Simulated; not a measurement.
**Zr3TiSi8: a closer look at a trial structure**

The task, for Zr3TiSi8: get its elastic tensor and repeat the electronic structure at other levels of theory.

Computed with an electronic-structure code (DFT PBE, scalar-relativistic, plane waves, PAW, unless a step names another level, unless a step's input says otherwise).

1 further run of the same task is left out (set aside as unsound or not needed). Runs told in other sessions of the task aren't counted.

## Step 1: The structure to begin with

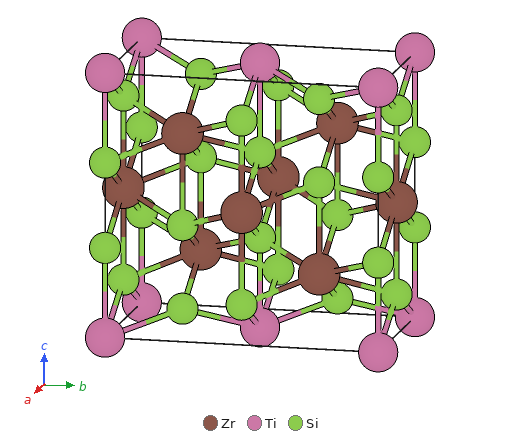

The starting structure, seen slightly off an axis (zirconium brown, titanium pink, silicon green). Atoms on the faces are drawn again on the opposite ones. The cell drawn here is the conventional one.

As a file:

```cif
data_structure
_symmetry_space_group_name_H-M 'C222'
_symmetry_Int_Tables_number 21
_cell_length_a 5.0429
_cell_length_b 8.8933
_cell_length_c 8.6097
_cell_angle_alpha 90.000
_cell_angle_beta 90.000
_cell_angle_gamma 90.000
_cell_volume 386.13
loop_
_atom_site_label
_atom_site_type_symbol
_atom_site_symmetry_multiplicity
_atom_site_Wyckoff_symbol
_atom_site_fract_x
_atom_site_fract_y
_atom_site_fract_z
_atom_site_occupancy
Zr1 Zr 4 k 0.25000 0.25000 0.24795 1
Zr2 Zr 2 c 0.50000 0.00000 0.50000 1
Ti1 Ti 2 a 0.00000 0.00000 0.00000 1
Si1 Si 4 k 0.25000 0.25000 0.59492 1
Si2 Si 4 k 0.75000 0.25000 0.08981 1
Si3 Si 4 j 0.50000 0.00000 0.84792 1
Si4 Si 4 i 0.00000 0.00000 0.33874 1
```

The cell was relaxed beforehand at this level, from a generated guess; it is a trial structure. At a tolerance of 0.05 Å it has space group C222 (No. 21); it has 16.09 Å³/atom, an uncorrected energy of -0.54 eV/atom over the elements and, on its mesh, gap none (metal).

## Step 2: Elastic constants, atoms relaxed

The input, input.yaml:

```yaml
crystal:
  lattice:
    - [2.5219864749, -4.450908464, 0.0]
    - [2.5219864749, 4.450908464, 0.0]
    - [0.0, 0.0, 8.6067134674]
  atoms:
    - { symbol: Zr, position: [0.0, 0.5, 0.247947053] }
    - { symbol: Zr, position: [0.5, 0.0, 0.752052947] }
    - { symbol: Zr, position: [0.5, 0.5, 0.5] }
    - { symbol: Ti, position: [0.0, 0.0, 0.0] }
    - { symbol: Si, position: [0.0, 0.5, 0.5956264662] }
    - { symbol: Si, position: [0.5, 0.0, 0.0902561933] }
    - { symbol: Si, position: [0.0, 0.5, 0.9097438067] }
    - { symbol: Si, position: [0.5, 0.0, 0.4043735338] }
    - { symbol: Si, position: [0.5, 0.5, 0.8483666645] }
    - { symbol: Si, position: [0.0, 0.0, 0.3393824332] }
    - { symbol: Si, position: [0.5, 0.5, 0.1516333355] }
    - { symbol: Si, position: [0.0, 0.0, 0.6606175668] }
basis:
  ecutwfc: 420
kpoints:
  mp_grid: { grid: [8, 8, 6] }
hamiltonian:
  xc: pbe
scf:
  occupations: { method: fermi_dirac, width: 0.15 }
output:
  forces: true
  stress: true
  eigenvalues: true
elastic:
  mode: relaxed_ion
  amplitude: 0.005
  stencil: two_point
```

The run is started by

```
dft run input.yaml --threads 4 --pin off --max-ram 8192MiB --backend cpu --events-out ev --progress --plain --runs-dir out
```

Log:

```text
Warning: RAYON_NUM_THREADS=4 ignored (pool sized by the plan → 4); use --threads N
band count auto-derived: 57 (N_el = 80.0; filled up to band 40; 52 by the electrons, moments and atoms)
Engine: dft, aarch64-unknown-linux-gnu
Pseudopotentials: kind: paw
Pseudopotential: Zr, paw, valence charge 12, recommended cutoff 420 eV (normal), Zr.paw
Pseudopotential: Ti, paw, valence charge 12, recommended cutoff 420 eV (normal), Ti.paw
Pseudopotential: Si, paw, valence charge 4, recommended cutoff 420 eV (normal), Si.paw
Functional definition: PBE
  parameter kappa = 0.804
  parameter beta = 0.06672455060314922
  exchange = pbe_x(kappa = kappa, mu = beta*pi^2/3)
  correlation = pbe_c(beta = beta)
Crystal: 12 atoms, lattice volume = 193.223 Å³
Basis set: ecut = 420 eV, 3815 PW (Γ), exchange–correlation on 72×72×120 points (8 copies of the dense FFT grid, shifted against one another)
Bands: 57, of which v1, the nominal top of the filled ones, is band 40 counted from 1 (39 counted from 0)
Symmetry: 4 space group operations
Space group: C222 (ITA 21), of the structure as read, at distance tolerance 5.8e-5 Å
k-points: 84 of 384 (time reversal used)
Non-local potential: Zr, projectors of the file, l = 0: 3, l = 1: 2, l = 2: 2, l = 3: 2
Non-local potential: Ti, projectors of the file, l = 0: 3, l = 1: 2, l = 2: 3, l = 3: 1
Non-local potential: Si, projectors of the file, l = 0: 2, l = 1: 2, l = 2: 2
PAW form: soft (Blöchl's): semilocal exchange-correlation on the pseudo side does not see the compensation charge
PAW one-centre angular grid: Zr, 590 points (default); XC on 64 Gauss nodes
PAW one-centre angular grid: Ti, 590 points (default); XC on 64 Gauss nodes
PAW one-centre angular grid: Si, 110 points (default); XC on 64 Gauss nodes
Initial density: superposition of atomic densities (neutral atoms: chi_scale 0, normalization atom), corrected by the library's trained network
Initial wavefunctions: pseudopotential atomic-orbital guess
Functional: x = pbe(κ = 0.804, μ = 0.2195149727645171), c = pbe(β = 0.06672455060314922)
SCF iter   1: F=—  HF=-20144.320750 eV  |F-HF|=—  |Δ(HF+E_count)|=         —  Δρ=3.62e-3  dr2=6.02e-2  ethr=1.77e-3  ⟨swp⟩=7.0  Hψ=22049  notcnv=0  defer=23
preconditioner: auto → Kerker (q_TF=auto, 2.355 Å⁻¹)  [metal: Δε(μ)=0.012 eV  Ē_g=6.872 eV  σ=0.150 eV  W_gap=0.02  n_scr=36 (ndim 8)  ℏωp=18.5 eV  f_vac=0.000  D(μ)=4.12/eV (n_scr^D=22)]
SCF iter   2: F=—  HF=-20144.317563 eV  |F-HF|=—  |Δ(HF+E_count)|=   3.19e-3  Δρ=2.09e-3  dr2=2.40e-2  ethr=7.53e-5  ⟨swp⟩=1.2  Hψ=5568  notcnv=0  defer=4
SCF iter   3: F=—  HF=-20144.315265 eV  |F-HF|=—  |Δ(HF+E_count)|=   2.30e-3  Δρ=3.59e-4  dr2=7.47e-4  ethr=3.00e-5  ⟨swp⟩=2.3  Hψ=6310  notcnv=0  defer=4
SCF iter   4: F=—  HF=-20144.315148 eV  |F-HF|=—  |Δ(HF+E_count)|=   1.18e-4  Δρ=1.26e-4  dr2=5.33e-5  ethr=9.34e-7  ⟨swp⟩=2.4  Hψ=6685  notcnv=0  defer=4
SCF iter   5: F=—  HF=-20144.315062 eV  |F-HF|=—  |Δ(HF+E_count)|=   8.62e-5  Δρ=2.05e-5  dr2=1.68e-6  ethr=6.66e-8  ⟨swp⟩=2.1  Hψ=6790  notcnv=0  defer=4
SCF iter   6: F=—  HF=-20144.314968 eV  |F-HF|=—  |Δ(HF+E_count)|=   9.38e-5  Δρ=6.43e-6  dr2=1.38e-7  ethr=2.10e-9  ⟨swp⟩=2.4  Hψ=7273  notcnv=0  defer=4
SCF iter   7: F=—  HF=-20144.314968 eV  |F-HF|=—  |Δ(HF+E_count)|=   9.05e-9  Δρ=1.40e-6  dr2=5.64e-9  ethr=1.73e-10  ⟨swp⟩=1.0  Hψ=4786  notcnv=0  defer=4
SCF iter   8: F=—  HF=-20144.314968 eV  |F-HF|=—  |Δ(HF+E_count)|=  6.22e-10  Δρ=2.08e-7  dr2=1.23e-10  ethr=7.05e-12  ⟨swp⟩=2.5  Hψ=6797  notcnv=0  defer=4
SCF iter   9: F=—  HF=-20144.314968 eV  |F-HF|=—  |Δ(HF+E_count)|=  1.09e-11  Δρ=3.85e-8  dr2=3.20e-12  ethr=1.53e-13 (applied; sched 1.00e-12)  ⟨swp⟩=2.5  Hψ=7987  notcnv=0  defer=4
SCF iter  10: F=-20144.314968 eV  HF=-20144.314968 eV  |F-HF|=3.64e-12  |Δ(HF+E_count)|=  3.64e-12  Δρ=7.43e-9  dr2=9.11e-14  ethr=1.00e-12  ⟨swp⟩=3.8  Hψ=18360  notcnv=0
SCF 1 converged in 10 iterations: F = -20144.314968 eV  dr2 = 9.11e-14
relax step   1: F+E_penalty+E_count = -20144.31496774 eV  Δ(F+E_penalty+E_count) = +0.000e0 eV  max|allowed force component| = 3.899e-4 eV/Å  Δτ_max = 0.0000 Å  (10 SCF iters, accepted)
Initial density: handed on by an earlier stage of this run
Initial wavefunctions: pseudopotential atomic-orbital guess (no wavefunctions were taken with the density)
iter 1 solved again at ethr=6.35e-7 eV; its pass at ethr=3.10e-3 eV (dr2=5.08e-4 eV) is discarded
SCF iter   1: F=—  HF=-20144.315153 eV  |F-HF|=—  |Δ(HF+E_count)|=         —  Δρ=4.48e-5  dr2=3.30e-5  ethr=6.35e-7  ⟨swp⟩=2.3  Hψ=31437  notcnv=0
preconditioner: auto → Kerker (q_TF=auto, 2.355 Å⁻¹)  [metal: Δε(μ)=0.013 eV  Ē_g=6.877 eV  σ=0.150 eV  W_gap=0.02  n_scr=36 (ndim 8)  ℏωp=18.5 eV  f_vac=0.000  D(μ)=4.14/eV (n_scr^D=22)]
SCF iter   2: F=—  HF=-20144.315061 eV  |F-HF|=—  |Δ(HF+E_count)|=   9.20e-5  Δρ=2.68e-5  dr2=1.35e-5  ethr=4.13e-8  ⟨swp⟩=1.0  Hψ=4788  notcnv=0
SCF iter   3: F=—  HF=-20144.315065 eV  |F-HF|=—  |Δ(HF+E_count)|=   3.95e-6  Δρ=4.05e-6  dr2=9.37e-8  ethr=1.69e-8  ⟨swp⟩=1.1  Hψ=4833  notcnv=0
SCF iter   4: F=—  HF=-20144.314968 eV  |F-HF|=—  |Δ(HF+E_count)|=   9.72e-5  Δρ=1.34e-6  dr2=7.87e-9  ethr=1.17e-10  ⟨swp⟩=2.0  Hψ=6710  notcnv=0
SCF iter   5: F=—  HF=-20144.314968 eV  |F-HF|=—  |Δ(HF+E_count)|=  9.90e-10  Δρ=2.82e-7  dr2=1.72e-10  ethr=9.84e-12  ⟨swp⟩=2.1  Hψ=6790  notcnv=0
SCF iter   6: F=—  HF=-20144.314968 eV  |F-HF|=—  |Δ(HF+E_count)|=  3.64e-12  Δρ=5.28e-8  dr2=5.40e-12  ethr=2.15e-13 (applied; sched 1.00e-12)  ⟨swp⟩=2.2  Hψ=7870  notcnv=0
SCF iter   7: F=—  HF=-20144.314968 eV  |F-HF|=—  |Δ(HF+E_count)|=    0.00e0  Δρ=1.00e-8  dr2=1.76e-13  ethr=6.75e-15 (applied; sched 1.00e-12)  ⟨swp⟩=2.4  Hψ=8097  notcnv=0
SCF iter   8: F=-20144.314968 eV  HF=-20144.314968 eV  |F-HF|=7.28e-12  |Δ(HF+E_count)|=    0.00e0  Δρ=2.17e-9  dr2=9.11e-15  ethr=1.00e-12  ⟨swp⟩=3.3  Hψ=12101  notcnv=0
SCF 2 converged in 8 iterations: F = -20144.314968 eV  dr2 = 9.11e-15
relax step   2: F+E_penalty+E_count = -20144.31496779 eV  Δ(F+E_penalty+E_count) = -4.942e-8 eV  max|allowed force component| = 1.241e-4 eV/Å  Δτ_max = 0.0001 Å  (8 SCF iters, accepted)
Initial wavefunctions: those handed on with the density
iter 1 solved again at ethr=1.16e-11 eV; its pass at ethr=3.10e-3 eV (dr2=9.28e-9 eV) is discarded
SCF iter   1: F=—  HF=-20144.315060 eV  |F-HF|=—  |Δ(HF+E_count)|=         —  Δρ=1.71e-6  dr2=1.11e-8  ethr=1.16e-11  ⟨swp⟩=2.2  Hψ=19710  notcnv=0
preconditioner: auto → Kerker (q_TF=auto, 2.355 Å⁻¹)  [metal: Δε(μ)=0.012 eV  Ē_g=6.877 eV  σ=0.150 eV  W_gap=0.02  n_scr=36 (ndim 8)  ℏωp=18.5 eV  f_vac=0.000  D(μ)=4.14/eV (n_scr^D=22)]
SCF iter   2: F=—  HF=-20144.314968 eV  |F-HF|=—  |Δ(HF+E_count)|=   9.19e-5  Δρ=8.36e-7  dr2=3.25e-9  ethr=1.16e-11  ⟨swp⟩=2.1  Hψ=8549  notcnv=0
SCF iter   3: F=—  HF=-20144.314968 eV  |F-HF|=—  |Δ(HF+E_count)|=  2.55e-11  Δρ=5.02e-7  dr2=1.32e-9  ethr=4.06e-12  ⟨swp⟩=1.0  Hψ=4784  notcnv=0
SCF iter   4: F=—  HF=-20144.314968 eV  |F-HF|=—  |Δ(HF+E_count)|=  6.55e-11  Δρ=6.62e-8  dr2=1.56e-11  ethr=1.65e-12  ⟨swp⟩=1.1  Hψ=4797  notcnv=0
SCF iter   5: F=—  HF=-20144.314968 eV  |F-HF|=—  |Δ(HF+E_count)|=    0.00e0  Δρ=3.09e-8  dr2=1.72e-12  ethr=1.95e-14 (applied; sched 1.00e-12)  ⟨swp⟩=2.0  Hψ=5950  notcnv=0
SCF iter   6: F=—  HF=-20144.314968 eV  |F-HF|=—  |Δ(HF+E_count)|=  3.64e-12  Δρ=1.50e-8  dr2=3.52e-13  ethr=2.15e-15 (applied; sched 1.00e-12)  ⟨swp⟩=2.0  Hψ=6687  notcnv=0
iter 7 did not close the SCF: its close was put off for the readings that it lacked (scf_convergence_deferred on its scf_iter line)
SCF iter   7: F=-20144.314968 eV  HF=-20144.314968 eV  |F-HF|=3.64e-12  |Δ(HF+E_count)|=    0.00e0  Δρ=7.18e-9  dr2=7.58e-14  ethr=4.40e-16 (applied; sched 1.00e-12)  ⟨swp⟩=1.0  Hψ=4784  notcnv=0  defer=1
iter 8 did not close the SCF: its close was put off for the readings that it lacked (scf_convergence_deferred on its scf_iter line)
SCF iter   8: F=-20144.314968 eV  HF=-20144.314968 eV  |F-HF|=7.28e-12  |Δ(HF+E_count)|=    0.00e0  Δρ=3.60e-9  dr2=1.96e-14  ethr=1.25e-16 (applied; sched 1.00e-12)  ⟨swp⟩=1.0  Hψ=4784  notcnv=0  defer=3
iter 9 did not close the SCF: its close was put off for the readings that it lacked (scf_convergence_deferred on its scf_iter line)
SCF iter   9: F=-20144.314968 eV  HF=-20144.314968 eV  |F-HF|=7.28e-12  |Δ(HF+E_count)|=  7.28e-12  Δρ=1.31e-9  dr2=2.39e-15  ethr=1.25e-16 (applied; sched 1.00e-12)  ⟨swp⟩=1.0  Hψ=4784  notcnv=0  defer=3
iter 10 did not close the SCF: its close was put off for the readings that it lacked (scf_convergence_deferred on its scf_iter line)
SCF iter  10: F=-20144.314968 eV  HF=-20144.314968 eV  |F-HF|=3.64e-12  |Δ(HF+E_count)|=  3.64e-12  Δρ=3.14e-11  dr2=1.93e-18  ethr=1.25e-16 (applied; sched 1.00e-12)  ⟨swp⟩=1.0  Hψ=4784  notcnv=0  defer=3
SCF iter  11: F=-20144.314968 eV  HF=-20144.314968 eV  |F-HF|=3.64e-12  |Δ(HF+E_count)|=  3.64e-12  Δρ=1.14e-11  dr2=2.63e-19  ethr=1.00e-12  ⟨swp⟩=1.0  Hψ=9912  notcnv=0
SCF 3 converged in 11 iterations: F = -20144.314968 eV  dr2 = 2.63e-19
relax step   3: F+E_penalty+E_count = -20144.31496780 eV  Δ(F+E_penalty+E_count) = -3.030e-9 eV  max|allowed force component| = 8.173e-5 eV/Å  Δτ_max = 0.0000 Å  (11 SCF iters, accepted)
[... from here on, the SCF cycles and remarks between the steps are left out ...]
relax step   4: F+E_penalty+E_count = -20144.31496780 eV  Δ(F+E_penalty+E_count) = -1.019e-9 eV  max|allowed force component| = 1.506e-5 eV/Å  Δτ_max = 0.0000 Å  (12 SCF iters, accepted)
relax step   1: F+E_penalty+E_count = -20144.31055379 eV  Δ(F+E_penalty+E_count) = +0.000e0 eV  max|allowed force component| = 1.034e-2 eV/Å  Δτ_max = 0.0000 Å  (10 SCF iters, accepted)
relax step   2: F+E_penalty+E_count = -20144.31059227 eV  Δ(F+E_penalty+E_count) = -3.848e-5 eV  max|allowed force component| = 4.258e-3 eV/Å  Δτ_max = 0.0013 Å  (8 SCF iters, accepted)
relax step   3: F+E_penalty+E_count = -20144.31060067 eV  Δ(F+E_penalty+E_count) = -8.393e-6 eV  max|allowed force component| = 1.324e-3 eV/Å  Δτ_max = 0.0009 Å  (8 SCF iters, accepted)
relax step   4: F+E_penalty+E_count = -20144.31060114 eV  Δ(F+E_penalty+E_count) = -4.752e-7 eV  max|allowed force component| = 6.513e-4 eV/Å  Δτ_max = 0.0003 Å  (7 SCF iters, accepted)
relax step   5: F+E_penalty+E_count = -20144.31060128 eV  Δ(F+E_penalty+E_count) = -1.336e-7 eV  max|allowed force component| = 2.134e-5 eV/Å  Δτ_max = 0.0001 Å  (7 SCF iters, accepted)
relax step   1: F+E_penalty+E_count = -20144.31069630 eV  Δ(F+E_penalty+E_count) = +0.000e0 eV  max|allowed force component| = 9.327e-3 eV/Å  Δτ_max = 0.0000 Å  (10 SCF iters, accepted)
relax step   2: F+E_penalty+E_count = -20144.31073396 eV  Δ(F+E_penalty+E_count) = -3.766e-5 eV  max|allowed force component| = 5.844e-4 eV/Å  Δτ_max = 0.0017 Å  (8 SCF iters, accepted)
relax step   3: F+E_penalty+E_count = -20144.31073406 eV  Δ(F+E_penalty+E_count) = -1.035e-7 eV  max|allowed force component| = 2.512e-4 eV/Å  Δτ_max = 0.0001 Å  (7 SCF iters, accepted)
relax step   4: F+E_penalty+E_count = -20144.31073408 eV  Δ(F+E_penalty+E_count) = -1.040e-8 eV  max|allowed force component| = 2.244e-5 eV/Å  Δτ_max = 0.0000 Å  (11 SCF iters, accepted)
relax step   1: F+E_penalty+E_count = -20144.30951336 eV  Δ(F+E_penalty+E_count) = +0.000e0 eV  max|allowed force component| = 9.883e-3 eV/Å  Δτ_max = 0.0000 Å  (10 SCF iters, accepted)
relax step   2: F+E_penalty+E_count = -20144.30954007 eV  Δ(F+E_penalty+E_count) = -2.672e-5 eV  max|allowed force component| = 1.889e-3 eV/Å  Δτ_max = 0.0015 Å  (7 SCF iters, accepted)
relax step   3: F+E_penalty+E_count = -20144.30954224 eV  Δ(F+E_penalty+E_count) = -2.170e-6 eV  max|allowed force component| = 1.764e-4 eV/Å  Δτ_max = 0.0004 Å  (7 SCF iters, accepted)
relax step   4: F+E_penalty+E_count = -20144.30954226 eV  Δ(F+E_penalty+E_count) = -1.137e-8 eV  max|allowed force component| = 2.627e-5 eV/Å  Δτ_max = 0.0000 Å  (12 SCF iters, accepted)
relax step   1: F+E_penalty+E_count = -20144.30968292 eV  Δ(F+E_penalty+E_count) = +0.000e0 eV  max|allowed force component| = 1.007e-2 eV/Å  Δτ_max = 0.0000 Å  (10 SCF iters, accepted)
relax step   2: F+E_penalty+E_count = -20144.30971247 eV  Δ(F+E_penalty+E_count) = -2.955e-5 eV  max|allowed force component| = 5.882e-4 eV/Å  Δτ_max = 0.0018 Å  (7 SCF iters, accepted)
relax step   3: F+E_penalty+E_count = -20144.30971261 eV  Δ(F+E_penalty+E_count) = -1.395e-7 eV  max|allowed force component| = 2.099e-4 eV/Å  Δτ_max = 0.0001 Å  (7 SCF iters, accepted)
relax step   4: F+E_penalty+E_count = -20144.30971262 eV  Δ(F+E_penalty+E_count) = -9.019e-9 eV  max|allowed force component| = 7.586e-5 eV/Å  Δτ_max = 0.0001 Å  (11 SCF iters, accepted)
SCF iter   1: F=—  HF=-20144.309802 eV  |F-HF|=—  |Δ(HF+E_count)|=         —  Δρ=1.55e-6  dr2=4.56e-9  ethr=8.26e-12  ⟨swp⟩=9.9  Hψ=21627  notcnv=0
SCF iter   2: F=—  HF=-20144.309713 eV  |F-HF|=—  |Δ(HF+E_count)|=   8.91e-5  Δρ=6.92e-7  dr2=6.51e-10  ethr=5.70e-12  ⟨swp⟩=3.2  Hψ=10761  notcnv=0
SCF iter   3: F=—  HF=-20144.309713 eV  |F-HF|=—  |Δ(HF+E_count)|=  6.91e-11  Δρ=4.76e-7  dr2=3.16e-10  ethr=8.14e-13 (applied; sched 1.00e-12)  ⟨swp⟩=1.0  Hψ=4785  notcnv=0
SCF iter   4: F=—  HF=-20144.309713 eV  |F-HF|=—  |Δ(HF+E_count)|=  4.73e-11  Δρ=6.16e-8  dr2=4.46e-12  ethr=3.95e-13 (applied; sched 1.00e-12)  ⟨swp⟩=2.2  Hψ=6387  notcnv=0
SCF iter   5: F=—  HF=-20144.309713 eV  |F-HF|=—  |Δ(HF+E_count)|=  3.64e-12  Δρ=4.44e-8  dr2=2.51e-12  ethr=5.58e-15 (applied; sched 1.00e-12)  ⟨swp⟩=2.2  Hψ=6847  notcnv=0  defer=3
SCF iter   6: F=—  HF=-20144.309713 eV  |F-HF|=—  |Δ(HF+E_count)|=  3.64e-12  Δρ=1.90e-8  dr2=5.45e-13  ethr=3.13e-15 (applied; sched 1.00e-12)  ⟨swp⟩=1.0  Hψ=4786  notcnv=0  defer=3
SCF iter   7: F=—  HF=-20144.309713 eV  |F-HF|=—  |Δ(HF+E_count)|=    0.00e0  Δρ=8.32e-9  dr2=1.05e-13  ethr=6.82e-16 (applied; sched 1.00e-12)  ⟨swp⟩=1.0  Hψ=4786  notcnv=0  defer=3
iter 8 did not close the SCF: its close was put off for the readings that it lacked (scf_convergence_deferred on its scf_iter line)
SCF iter   8: F=-20144.309713 eV  HF=-20144.309713 eV  |F-HF|=3.64e-12  |Δ(HF+E_count)|=  3.64e-12  Δρ=3.83e-9  dr2=2.10e-14  ethr=1.31e-16 (applied; sched 1.00e-12)  ⟨swp⟩=1.0  Hψ=4786  notcnv=0  defer=3
iter 9 did not close the SCF: its close was put off for the readings that it lacked (scf_convergence_deferred on its scf_iter line)
SCF iter   9: F=-20144.309713 eV  HF=-20144.309713 eV  |F-HF|=3.64e-12  |Δ(HF+E_count)|=  3.64e-12  Δρ=9.53e-10  dr2=1.32e-15  ethr=1.25e-16 (applied; sched 1.00e-12)  ⟨swp⟩=1.0  Hψ=4785  notcnv=0  defer=3
iter 10 did not close the SCF: its close was put off for the readings that it lacked (scf_convergence_deferred on its scf_iter line)
SCF iter  10: F=-20144.309713 eV  HF=-20144.309713 eV  |F-HF|=7.28e-12  |Δ(HF+E_count)|=    0.00e0  Δρ=2.41e-11  dr2=1.08e-18  ethr=1.25e-16 (applied; sched 1.00e-12)  ⟨swp⟩=1.0  Hψ=4785  notcnv=0  defer=3
iter 11 did not close the SCF: its close was put off for the readings that it lacked (scf_convergence_deferred on its scf_iter line)
SCF iter  11: F=-20144.309713 eV  HF=-20144.309713 eV  |F-HF|=3.64e-12  |Δ(HF+E_count)|=  3.64e-12  Δρ=1.34e-11  dr2=4.42e-19  ethr=1.25e-16 (applied; sched 1.00e-12)  ⟨swp⟩=1.0  Hψ=4785  notcnv=0  defer=3
SCF iter  12: F=-20144.309713 eV  HF=-20144.309713 eV  |F-HF|=7.28e-12  |Δ(HF+E_count)|=    0.00e0  Δρ=3.74e-12  dr2=4.82e-20  ethr=1.00e-12  ⟨swp⟩=1.0  Hψ=9909  notcnv=0
SCF 26 converged in 12 iterations: F = -20144.309713 eV  dr2 = 4.82e-20
relax step   5: F+E_penalty+E_count = -20144.30971262 eV  Δ(F+E_penalty+E_count) = -1.473e-9 eV  max|allowed force component| = 4.976e-6 eV/Å  Δτ_max = 0.0000 Å  (12 SCF iters, accepted)
iter 1 solved again at ethr=3.40e-12 eV; its pass at ethr=3.10e-3 eV (dr2=2.72e-9 eV) is discarded
SCF iter   1: F=—  HF=-20144.309802 eV  |F-HF|=—  |Δ(HF+E_count)|=         —  Δρ=1.50e-6  dr2=3.30e-9  ethr=3.40e-12  ⟨swp⟩=2.0  Hψ=19126  notcnv=0
SCF iter   2: F=—  HF=-20144.309713 eV  |F-HF|=—  |Δ(HF+E_count)|=   8.91e-5  Δρ=6.36e-7  dr2=5.74e-10  ethr=3.40e-12  ⟨swp⟩=3.0  Hψ=10426  notcnv=0
SCF iter   3: F=—  HF=-20144.309713 eV  |F-HF|=—  |Δ(HF+E_count)|=  5.46e-11  Δρ=4.41e-7  dr2=2.75e-10  ethr=7.18e-13 (applied; sched 1.00e-12)  ⟨swp⟩=1.0  Hψ=4788  notcnv=0
SCF iter   4: F=—  HF=-20144.309713 eV  |F-HF|=—  |Δ(HF+E_count)|=  3.64e-11  Δρ=2.53e-7  dr2=9.32e-11  ethr=3.43e-13 (applied; sched 1.00e-12)  ⟨swp⟩=1.0  Hψ=4788  notcnv=0
SCF iter   5: F=—  HF=-20144.309713 eV  |F-HF|=—  |Δ(HF+E_count)|=  3.64e-12  Δρ=2.11e-7  dr2=6.58e-11  ethr=1.16e-13 (applied; sched 1.00e-12)  ⟨swp⟩=1.0  Hψ=4788  notcnv=0
SCF iter   6: F=—  HF=-20144.309713 eV  |F-HF|=—  |Δ(HF+E_count)|=    0.00e0  Δρ=1.97e-7  dr2=5.74e-11  ethr=8.22e-14 (applied; sched 1.00e-12)  ⟨swp⟩=1.0  Hψ=4788  notcnv=0
Step cancelled. What follows is not a result of the run: it is the report of the last solve that finished, which converged after 12 SCF iterations.
Free energy (F): -20144.309713 eV
Harris-Foulkes:  -20144.309713 eV  (|F-HF|=7.28e-12)
Internal energy: -20143.988058 eV  (E = F + TS)
E sigma→0 (E₀):  -20144.148885 eV
Entropy (-TS):   -0.321655 eV (-26.805 meV/atom)
Fermi energy:    12.090902 eV
--- Per-component energies (eV) ---
  E_band       = -296.175844
  E_kinetic    = 1608.278565
  E_local      = -3284.311870  (includes V_loc(G=0)·N_el)
  E_nonlocal   = 448.584796
  E_hartree    = 1221.968193
  E_xc         = -1034.556401
  E_vxc        = -1083.237646  (∫ρ·V_xc dr)
  E_paw        = -14009.437262  (= ΣΔE_a)
  E_vpaw       = -429.426326  (= ΣTr[D̂ρ^β])
  E_aug_tail   = 0.000253  (compensation charges beyond the density's cutoff)
  E_ewald      = -5094.514329
  E_smearing   = -0.321655  (= −TS)
  E_closure    = 0.000000  (closes the sum)
  Σ components = -20144.309713   (vs F -20144.309713, Δ=0.00e0)
--- Forces (eV/Å), atoms counted from 1 ---
  atom   1  Zr     0.00000000    -0.00000000    -0.00000498
  atom   2  Zr    -0.00000000    -0.00000000     0.00000498
  atom   3  Zr     0.00000000     0.00000000     0.00000000
  atom   4  Ti     0.00000000    -0.00000000     0.00000000
  atom   5  Si     0.00000000    -0.00000000    -0.00000051
  atom   6  Si    -0.00000000    -0.00000000    -0.00000055
  atom   7  Si    -0.00000000    -0.00000000     0.00000055
  atom   8  Si     0.00000000    -0.00000000     0.00000051
  atom   9  Si     0.00000000     0.00000000     0.00000078
  atom  10  Si     0.00000000     0.00000000     0.00000006
  atom  11  Si     0.00000000     0.00000000    -0.00000078
  atom  12  Si     0.00000000     0.00000000    -0.00000006
  max |Σ_I F_I| component: 1.54e-16 eV/Å
End of that report.
Error: SIGTERM received: cancelled by the caller after 6 completed SCF iterations
```

It took 14 min on 4 threads of Arm Neoverse V1, shared host.

Time ran out before the run ended; nothing from it is used below.

(Part 1 of 2 ends here.)
